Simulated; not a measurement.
## Strain and the band edges of Ta2O5

Wanted: volume and shear deformation potentials of Ta2O5, with elastic constants from the same runs. The cell was relaxed beforehand at this level; its volume lies 0.6 % under that of the starting entry.

Method: DFT PBEsol, scalar-relativistic, plane waves, PAW; PAW set soft_1.

## (1) The structure

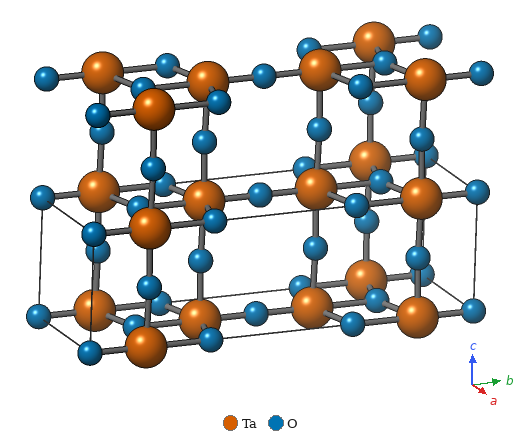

The starting structure, seen slightly off an axis (tantalum orange, oxygen blue). 1×1×2 cells are drawn. This picture shows the conventional cell, with its axes. Some periodic images of atoms are drawn too.

Coordinates:

```cif
data_structure
_symmetry_space_group_name_H-M 'P 1'
_symmetry_Int_Tables_number 1
_cell_length_a 3.8394
_cell_length_b 3.8587
_cell_length_c 6.7776
_cell_angle_alpha 90.000
_cell_angle_beta 106.426
_cell_angle_gamma 90.000
_cell_volume 96.31
loop_
_atom_site_label
_atom_site_type_symbol
_atom_site_fract_x
_atom_site_fract_y
_atom_site_fract_z
_atom_site_occupancy
Ta1 Ta 0.64622 0.00000 0.79226 1
Ta2 Ta 0.35378 0.00000 0.20774 1
O3 O 0.65010 0.50000 0.79933 1
O4 O 0.34990 0.50000 0.20067 1
O5 O 0.18525 0.00000 0.87023 1
O6 O 0.81475 0.00000 0.12977 1
O7 O 0.50000 0.00000 0.50000 1
```

## (2) Tight relaxation

The runs that follow take small differences, which need a base closer to rest than an ordinary relaxation gives.

input.yaml

```yaml
crystal:
  lattice:
    - [3.8393234551, 0.0, -0.0290393783]
    - [0.0, 3.8586998745, 0.0]
    - [-1.8673111879, 0.0, 6.5153369566]
  atoms:
    - { symbol: Ta, position: [0.6462168333, 0.0, 0.7922599059] }
    - { symbol: Ta, position: [0.3537831667, 0.0, 0.2077400941] }
    - { symbol: O, position: [0.6501029862, 0.5, 0.7993284918] }
    - { symbol: O, position: [0.3498970138, 0.5, 0.2006715082] }
    - { symbol: O, position: [0.1852484479, 0.0, 0.8702278327] }
    - { symbol: O, position: [0.8147515521, 0.0, 0.1297721673] }
    - { symbol: O, position: [0.5, 0.0, 0.5] }
kpoints:
  mp_grid: { grid: [6, 6, 4] }
hamiltonian:
  xc: pbesol
  pseudopotentials: { kind: paw, paw: { folder: soft_1 }, xc_functional: pbe }
scf:
  occupations: { method: fixed }
output:
  forces: true
  stress: true
  eigenvalues: true
  write_density: true
  write_potential: true
  elf: true
  volumetric_format: npy
basis:
  ecutwfc: 600.0
relax:
  adjacent_minimum: "off"
  f_tol: 0.001
  max_steps: 60
  cell: { stress_tol: 0.01 }
```

Started as:

```
> dft run input.yaml --threads 8 --pin off --max-ram 16384MiB --backend cpu --events-out ev --progress --plain --runs-dir out
```

Numbers of over 12 decimals in the logs are rounded to 6 here.

Output:

```text
Engine: dft, aarch64-unknown-linux-gnu
Pseudopotentials: kind: paw
Pseudopotential: Ta, paw, valence charge 13, recommended cutoff 420 eV (normal), soft_1/Ta.paw
Pseudopotential: O, paw, valence charge 6, recommended cutoff 420 eV (normal), soft_1/O.paw
Functional definition: PBEsol
  exchange = pbesol_x
  correlation = pbesol_c
Crystal: 7 atoms, lattice volume = 96.314 Å³
[...]
- [0.0, 3.8586998745, 0.0]
    - [-1.8673111879, 0.0, 6.5153369566]
  atoms:
    - { symbol: Ta, position: [0.646217, 0.0, 0.792260] }
    - { symbol: Ta, position: [0.353783, 0.0, 0.207740] }
    - { symbol: O, position: [0.650103, 0.500000, 0.799328] }
    - { symbol: O, position: [0.3498970138, 0.500000, 0.200672] }
    - { symbol: O, position: [0.185248, 0.0, 0.8702278327] }
    - { symbol: O, position: [0.8147515521, 0.0, 0.129772] }
    - { symbol: O, position: [0.500000, 0.0, 0.500000] }
[key lines of the parts left out:]
SCF converged after 8 iterations
Free energy (F): -22426.492548 eV
Fermi energy:    6.956722 eV
P = ⅓ Tr σ = -0.0003 GPa (-0.003 kbar)
```

It took 6.4 s on 8 threads of Arm Neoverse V1, shared host; peak memory 0.73 GiB; 48 s of CPU time.

Little changed from the start: no atom moved by 0.005 Å and no cell edge by 0.1 %.

Numbers from this step:

```
free energy                         : -22426.4925 eV
pressure                            : -2.65e-4 GPa
energy per atom                     : -3203.7846 eV
volume per atom                     : 13.76 Å³/atom
VBM k                               : -0.5, -0.5, -0.5
CBM k                               : 0, 0, -0.5
gap on the ground-state mesh        : 2.172 eV
direct gap on the ground-state mesh : 2.801 eV
```

## (3) Effective masses

The curvature is taken from levels at small steps around each extremum, in 13 directions and at two step lengths.

input.yaml, the sections that differ from step 2:

```yaml
scf:
  occupations: { method: gaussian, width: 0.01 }
  n_extra_bands: 13
output:
  eigenvalues: true
  eigenstates:
    kpoints:
      - [0.0, 0.0, -0.5]
      - [0.004888378, 0.0, -0.502377534]
      - [0.0, 0.004913049, -0.5]
      - [-3.6974e-05, 0.0, -0.491704415]
      - [0.003456606, 0.00347405, -0.501681171]
      - [0.003456606, -0.00347405, -0.501681171]
      - [0.003430461, 0.0, -0.495815307]
      - [0.00348275, 0.0, -0.507547035]
      [... 204 more points cut here ...]
checkpoint:
  read: start.run
  write: ck
  compress: false
  write_wavefunctions: false
  write_every: 100000
# crystal, kpoints, hamiltonian, basis: as in step 2
# relax: removed
```

Output:

```text
Warning: checkpoint.read: basis.xc_grid differs: saved 2, current 1 (points along each axis for each point of the dense box; where the key is left out runs that use forces, runs that use the stress, dielectric runs by a finite field, finite-displacement phonons, runs of phonons.displacement_patterns under a GGA or a meta-GGA, phonons by method: dfpt, dielectric runs by the response, runs on support functions, runs on [...]
[...]
--- Band table (eV; the first three rows and the last of 56) ---
  k-point 0: bands = [... 24 lower, 6.0394, 6.1459, 6.3528, 6.3647, 9.1659, 9.5945, 9.7806, 11.2485, ... 9 higher]
  k-point 1: bands = [... 24 lower, 6.0377, 6.0408, 6.2856, 6.2935, 9.1465, 9.6172, 9.7496, 11.1840, ... 9 higher]
  k-point 2: bands = [... 24 lower, 6.0447, 6.0724, 6.1768, 6.2011, 9.1287, 9.6382, 9.7243, 11.1138, ... 9 higher]
  k-point 55: bands = [... 24 lower, 4.9835, 6.3145, 6.8452, 6.9567, 10.2076, 12.0135, 12.5828, 13.1886, ... 9 higher]
[key lines of the parts left out:]
SCF converged after 2 iterations
Free energy (F): -22426.492547 eV
Fermi energy:    8.042732 eV
```

Run time: 7.9 s. Hardware: 8 threads; peak memory 0.97 GiB.

Numbers from this step:

| Item | Value |
| --- | --- |
| gap | 2.172 eV |
| least direct gap at the extrema | 2.928 eV |

Principal masses from central differences at 0.008 and 0.03 1/Å; none where several bands meet, where no mass tensor could be fitted or where the gap at the point is too small for a parabola. Band extrema:

```tsv
band	point	k1	k2	k3	valleys in the zone	degeneracy	E - E_VBM (eV)	direct gap there (eV)	m1 (m_e)	m2 (m_e)	m3 (m_e)	DOS mass of one valley (m_e)	conductivity mass (m_e)	non-parabolicity (1/eV)
conduction	B	0	0	-0.5	1	1	2.172	2.928	0.228	0.322	10.7	0.923	0.395	-
conduction	(0.23,0,0.38)	0.2322	0	0.3838	2	1	2.317	3.099	0.247	1.44	1.87	0.872	0.568	-
valence	E	-0.5	-0.5	-0.5	1	1	0	3.251	1.25	1.83	18.7	3.5	2.14	-
valence	C	-0.5	-0.5	0	1	1	-9.00e-4	3.253	1.25	1.84	19.9	3.58	2.15	-
```

The refined gap is 2.172 eV, within a few meV of the value on the ground-state mesh. Spin–orbit coupling is left out, and with these heavy atoms it can move the edges and change the masses.

## (4) Strained cell: uniform, +0.5 %

Uniform scaling of the cell gives the volume potentials and the stiffness against it.

The cell differs from the one that the last finished run ended in (a 3.839 → 3.859 Å, b 3.859 → 3.878 Å, c 6.778 → 6.812 Å).

input.yaml

```yaml
crystal:
  lattice:
    - [3.8585200724, 0.0, -0.0291845752]
    - [0.0, 3.8779933739, 0.0]
    - [-1.8766477438, 0.0, 6.5479136414]
  atoms:
    - { symbol: Ta, position: [0.6462168333, 0.0, 0.7922599059] }
    - { symbol: Ta, position: [0.3537831667, 0.0, 0.2077400941] }
    - { symbol: O, position: [0.6501029862, 0.5, 0.7993284918] }
    - { symbol: O, position: [0.3498970138, 0.5, 0.2006715082] }
    - { symbol: O, position: [0.1852484479, 0.0, 0.8702278327] }
    - { symbol: O, position: [0.8147515521, 0.0, 0.1297721673] }
    - { symbol: O, position: [0.5, 0.0, 0.5] }
kpoints:
  mp_grid: { grid: [6, 6, 4] }
hamiltonian:
  xc: pbesol
  pseudopotentials: { kind: paw, paw: { folder: soft_1 }, xc_functional: pbe }
scf:
  occupations: { method: gaussian, width: 0.01 }
  n_extra_bands: 8
output:
  forces: true
  stress: true
  eigenvalues: true
  eigenstates:
    kpoints: [[0.0, 0.0, 0.5], [-0.23216518, 0.0, -0.383786392], [0.5, 0.5, 0.5]]
  write_potential: true
  volumetric_format: npy
basis:
  ecutwfc: 600.0
relax:
  adjacent_minimum: "off"
  f_tol: 0.002
  max_steps: 30
```

Output:

```text
[...]
F+E_penalty+E_count = -22426.47708719 eV   max|allowed force component| = 1.230e-3 eV/Å
  atoms:
    - { symbol: Ta, position: [0.646137, 0, 0.792110] }
    - { symbol: Ta, position: [0.353863, 0, 0.207890] }
    - { symbol: O, position: [0.649507, 0.5, 0.798324] }
    - { symbol: O, position: [0.350493, 0.5, 0.201676] }
    - { symbol: O, position: [0.185398, 0, 0.870532] }
    - { symbol: O, position: [0.814602, 0, 0.129468] }
    - { symbol: O, position: [0.500000, 0.0, 0.5] }
[key lines of the parts left out:]
SCF converged after 4 iterations
Free energy (F): -22426.477087 eV
Fermi energy:    7.833814 eV
P = ⅓ Tr σ = -3.3690 GPa (-33.690 kbar)
```

The job ended after 12 s (8 threads; peak memory 0.74 GiB; 92 s of CPU time).

The steps of the relaxation:

```tsv
step	energy less that of the first step (eV)	largest force component (eV/Å)
1	0.0000	0.0304
2	-0.0001	0.0103
3	-0.0002	0.0055
4	-0.0002	0.0030
5	-0.0002	0.0012
```

Forces are held to the 4 operations that the run works with; a distortion that breaks them can't arise in this run.

The relaxed structure:

```xyz
7
Lattice="3.8585 0.0000 -0.0292 0.0000 3.8780 0.0000 -1.8766 0.0000 6.5479" Properties=species:S:1:pos:R:3 pbc="T T T"
Ta    1.0066    0.0000    5.1678
Ta    0.9752    0.0000    1.3509
O     1.0080    1.9390    5.2084
O     0.9739    1.9390    1.3103
O    -0.9183    0.0000    5.6948
O     2.9002    0.0000    0.8240
O     0.9909    0.0000    3.2594
```

From the run's Fermi level; bands 1 to 28 are filled. Levels at the listed points:

```tsv
k1	k2	k3	band 26 (eV)	band 27 (eV)	band 28 (eV)	band 29 (eV)	band 30 (eV)	band 31 (eV)
0	0	0.5	-1.932	-1.869	-1.838	1.071	1.563	1.66
-0.2322	0	-0.3838	-2.058	-1.928	-1.835	1.207	2.235	2.236
0.5	0.5	0.5	-1.695	-1.185	-1.071	2.104	3.876	4.453
```

The pressure is -3.37 GPa.

## (5) Strained cell: uniform, -0.5 %

The opposite sign, so that central differences cancel the even orders.

The cell differs from the one that the last finished run ended in (a 3.859 → 3.820 Å, b 3.878 → 3.839 Å, c 6.812 → 6.744 Å).

Changes to input.yaml since step 4:

```diff
@@ -2,5 +2,5 @@
   lattice:
-    - [3.8585200724, 0.0, -0.0291845752]
-    - [0.0, 3.8779933739, 0.0]
-    - [-1.8766477438, 0.0, 6.5479136414]
+    - [3.8201268378, 0.0, -0.0288941814]
+    - [0.0, 3.8394063751, 0.0]
+    - [-1.857974632, 0.0, 6.4827602718]
   atoms:
```

Output:

```text
[...]
Crystal: 7 atoms, lattice volume = 94.877 Å³
Basis set: ecut = 600 eV, 3191 PW (Γ), exchange–correlation on 64×64×108 points (8 copies of the dense FFT grid, shifted against one another)
Bands: 36, of which v1, the nominal top of the filled ones, is band 28 counted from 1 (27 counted from 0)
Symmetry: 4 space group operations
[...]
atoms:
    - { symbol: Ta, position: [0.646288, 0, 0.792407] }
    - { symbol: Ta, position: [0.353712, 0, 0.207593] }
    - { symbol: O, position: [0.650755, 0.500000, 0.800605] }
    - { symbol: O, position: [0.349245, 0.500000, 0.199395] }
    - { symbol: O, position: [0.185066, -1.3393222994782348e-19, 0.869870] }
    - { symbol: O, position: [0.814934, 1.3393222994782348e-19, 0.130130] }
    - { symbol: O, position: [0.5, 0, 0.5] }
[key lines of the parts left out:]
SCF converged after 4 iterations
Free energy (F): -22426.476603 eV
Fermi energy:    8.256110 eV
P = ⅓ Tr σ = 3.5996 GPa (35.996 kbar)
```

It took 14 s on 8 threads; peak memory 0.73 GiB; 1.7 min of CPU time.

Relaxation path:

```tsv
step	energy less that of the first step (eV)	largest force component (eV/Å)
1	0.0000	0.0302
2	-0.0001	0.0133
3	-0.0002	0.0098
4	-0.0002	0.0040
5	-0.0002	0.0022
6	-0.0002	0.0000
```

Forces are held to the 4 operations that the run works with; a distortion that breaks them can't arise in this run.

The relaxed structure:

```cif
data_structure
_symmetry_space_group_name_H-M 'P 1'
_symmetry_Int_Tables_number 1
_cell_length_a 3.8202
_cell_length_b 3.8394
_cell_length_c 6.7438
_cell_angle_alpha 90.000
_cell_angle_beta 106.426
_cell_angle_gamma 90.000
_cell_volume 94.88
loop_
_atom_site_label
_atom_site_type_symbol
_atom_site_fract_x
_atom_site_fract_y
_atom_site_fract_z
_atom_site_occupancy
Ta1 Ta 0.64629 0.00000 0.79241 1
Ta2 Ta 0.35371 0.00000 0.20759 1
O3 O 0.65075 0.50000 0.80060 1
O4 O 0.34925 0.50000 0.19940 1
O5 O 0.18507 0.00000 0.86987 1
O6 O 0.81493 0.00000 0.13013 1
O7 O 0.50000 0.00000 0.50000 1
```

From the run's Fermi level; bands 1 to 28 are filled. Levels at the listed points:

```tsv
k1	k2	k3	band 26 (eV)	band 27 (eV)	band 28 (eV)	band 29 (eV)	band 30 (eV)	band 31 (eV)
0	0	0.5	-1.999	-1.892	-1.808	1.101	1.627	1.702
-0.2322	0	-0.3838	-2.008	-1.993	-1.9	1.258	2.326	2.343
0.5	0.5	0.5	-1.764	-1.208	-1.101	2.228	4.067	4.626
```

The pressure is 3.60 GPa.

## (6) Strained cell: along x, +0.5 %

A stretch along x gives the potentials and stresses for that axis.

The cell differs from the one that the last finished run ended in (a 3.820 → 3.859 Å, b 3.839 → 3.859 Å, c 6.744 → 6.780 Å).

Changes to input.yaml since step 5:

```diff
@@ -2,5 +2,5 @@
   lattice:
-    - [3.8201268378, 0.0, -0.0288941814]
-    - [0.0, 3.8394063751, 0.0]
-    - [-1.857974632, 0.0, 6.4827602718]
+    - [3.8585200724, 0.0, -0.0290393783]
+    - [0.0, 3.8586998745, 0.0]
+    - [-1.8766477438, 0.0, 6.5153369566]
   atoms:
```

Output:

```text
[...]
Crystal: 7 atoms, lattice volume = 96.796 Å³
Basis set: ecut = 600 eV, 3213 PW (Γ), exchange–correlation on 64×64×120 points (8 copies of the dense FFT grid, shifted against one another)
Bands: 36, of which v1, the nominal top of the filled ones, is band 28 counted from 1 (27 counted from 0)
Symmetry: 4 space group operations
[...]
F+E_penalty+E_count = -22426.48973088 eV   max|allowed force component| = 1.890e-3 eV/Å
  atoms:
    - { symbol: Ta, position: [0.646485, 0, 0.792741] }
    - { symbol: Ta, position: [0.353515, 0, 0.207259] }
    - { symbol: O, position: [0.650492, 0.500000, 0.800051] }
    - { symbol: O, position: [0.349508, 0.500000, 0.199949] }
    - { symbol: O, position: [0.185033, 0, 0.869729] }
    - { symbol: O, position: [0.814967, 0, 0.130271] }
    - { symbol: O, position: [0.500000, 0, 0.5] }
[key lines of the parts left out:]
SCF converged after 5 iterations
Free energy (F): -22426.489731 eV
Fermi energy:    7.966264 eV
P = ⅓ Tr σ = -1.0510 GPa (-10.510 kbar)
```

Run time: 10 s. Hardware: 8 threads; peak memory 0.73 GiB; 75 s of CPU time.

Hardly anything moved in the relaxation; the energy changed by under 0.2 meV an atom.

From the run's Fermi level; bands 1 to 28 are filled. Levels at the listed points:

```tsv
k1	k2	k3	band 26 (eV)	band 27 (eV)	band 28 (eV)	band 29 (eV)	band 30 (eV)	band 31 (eV)
0	0	0.5	-1.972	-1.862	-1.834	1.077	1.59	1.672
-0.2322	0	-0.3838	-2.03	-1.959	-1.863	1.238	2.256	2.27
0.5	0.5	0.5	-1.724	-1.188	-1.077	2.173	3.95	4.538
```

## (7) Strained cell: along x, -0.5 %

The same strain reversed: the difference of the two runs gives the linear term.

The cell differs from the one that the last finished run ended in (a 3.859 → 3.820 Å; other edges change by under 0.2 %).

Changes to input.yaml since step 6:

```diff
@@ -2,5 +2,5 @@
   lattice:
-    - [3.8585200724, 0.0, -0.0290393783]
+    - [3.8201268378, 0.0, -0.0290393783]
     - [0.0, 3.8586998745, 0.0]
-    - [-1.8766477438, 0.0, 6.5153369566]
+    - [-1.857974632, 0.0, 6.5153369566]
   atoms:
```

Output:

```text
[...]
Crystal: 7 atoms, lattice volume = 95.833 Å³
Basis set: ecut = 600 eV, 3205 PW (Γ), exchange–correlation on 64×64×120 points (8 copies of the dense FFT grid, shifted against one another)
Bands: 36, of which v1, the nominal top of the filled ones, is band 28 counted from 1 (27 counted from 0)
Symmetry: 4 space group operations
[...]
atoms:
    - { symbol: Ta, position: [0.645956, 1.7954210389324365e-19, 0.791780] }
    - { symbol: Ta, position: [0.354044, -1.7954210389324365e-19, 0.208220] }
    - { symbol: O, position: [0.649603, 0.500000, 0.798577] }
    - { symbol: O, position: [0.350397, 0.500000, 0.201423] }
    - { symbol: O, position: [0.185500, -2.1216082145432463e-19, 0.870795] }
    - { symbol: O, position: [0.814500, 2.1216082145432466e-19, 0.129205] }
    - { symbol: O, position: [0.5, 0, 0.5] }
[key lines of the parts left out:]
SCF converged after 4 iterations
Free energy (F): -22426.489695 eV
Fermi energy:    8.119736 eV
P = ⅓ Tr σ = 1.0857 GPa (10.857 kbar)
```

It took 12 s on 8 threads; peak memory 0.73 GiB; 89 s of CPU time.

No atom moved by 0.005 Å in the relaxation.

From the run's Fermi level; bands 1 to 28 are filled. Levels at the listed points:

```tsv
k1	k2	k3	band 26 (eV)	band 27 (eV)	band 28 (eV)	band 29 (eV)	band 30 (eV)	band 31 (eV)
0	0	0.5	-1.968	-1.87	-1.85	1.096	1.601	1.693
-0.2322	0	-0.3838	-2.037	-1.962	-1.873	1.225	2.305	2.312
0.5	0.5	0.5	-1.732	-1.208	-1.096	2.154	3.989	4.542
```

## (8) Strained cell: along y, +0.5 %

A stretch along y gives the potentials and stresses for that axis.

The cell differs from the one that the last finished run ended in (a 3.820 → 3.839 Å, b 3.859 → 3.878 Å; other edges change by under 0.2 %).

Changes to input.yaml since step 7:

```diff
@@ -2,5 +2,5 @@
   lattice:
-    - [3.8201268378, 0.0, -0.0290393783]
-    - [0.0, 3.8586998745, 0.0]
-    - [-1.857974632, 0.0, 6.5153369566]
+    - [3.8393234551, 0.0, -0.0290393783]
+    - [0.0, 3.8779933739, 0.0]
+    - [-1.8673111879, 0.0, 6.5153369566]
   atoms:
```

Output:

```text
[...]
Crystal: 7 atoms, lattice volume = 96.796 Å³
Basis set: ecut = 600 eV, 3221 PW (Γ), exchange–correlation on 64×64×120 points (8 copies of the dense FFT grid, shifted against one another)
Bands: 36, of which v1, the nominal top of the filled ones, is band 28 counted from 1 (27 counted from 0)
Symmetry: 4 space group operations
[...]
F+E_penalty+E_count = -22426.48714112 eV   max|allowed force component| = 1.208e-3 eV/Å
  atoms:
    - { symbol: Ta, position: [0.646217, 0, 0.792233] }
    - { symbol: Ta, position: [0.353783, 0, 0.207767] }
    - { symbol: O, position: [0.649526, 0.5, 0.798336] }
    - { symbol: O, position: [0.350474, 0.5, 0.201664] }
    - { symbol: O, position: [0.185337, 0, 0.870411] }
    - { symbol: O, position: [0.814663, 0, 0.129589] }
    - { symbol: O, position: [0.500000, 0, 0.500000] }
[key lines of the parts left out:]
SCF converged after 4 iterations
Free energy (F): -22426.487141 eV
Fermi energy:    7.968032 eV
P = ⅓ Tr σ = -1.3250 GPa (-13.250 kbar)
```

The job ended after 12 s (8 threads; peak memory 0.73 GiB).

From the run's Fermi level; bands 1 to 28 are filled. Levels at the listed points:

```tsv
k1	k2	k3	band 26 (eV)	band 27 (eV)	band 28 (eV)	band 29 (eV)	band 30 (eV)	band 31 (eV)
0	0	0.5	-1.925	-1.863	-1.82	1.076	1.587	1.677
-0.2322	0	-0.3838	-2.047	-1.912	-1.821	1.216	2.268	2.279
0.5	0.5	0.5	-1.691	-1.191	-1.076	2.143	3.952	4.47
```

(Continued in part 2 of 2.)

[Launcher and loader lines and one remark on files are left out of these logs.]

[Logs are printed without paths, hosts, clocks, repeated set-up lines and the standing remarks that a program may print on its own settings, such as how far it seeks lower states.]

[Hosts, paths, dates, database ids (printed as entryN), source tags and the programs' standing remarks are cut or masked in the printed files.]
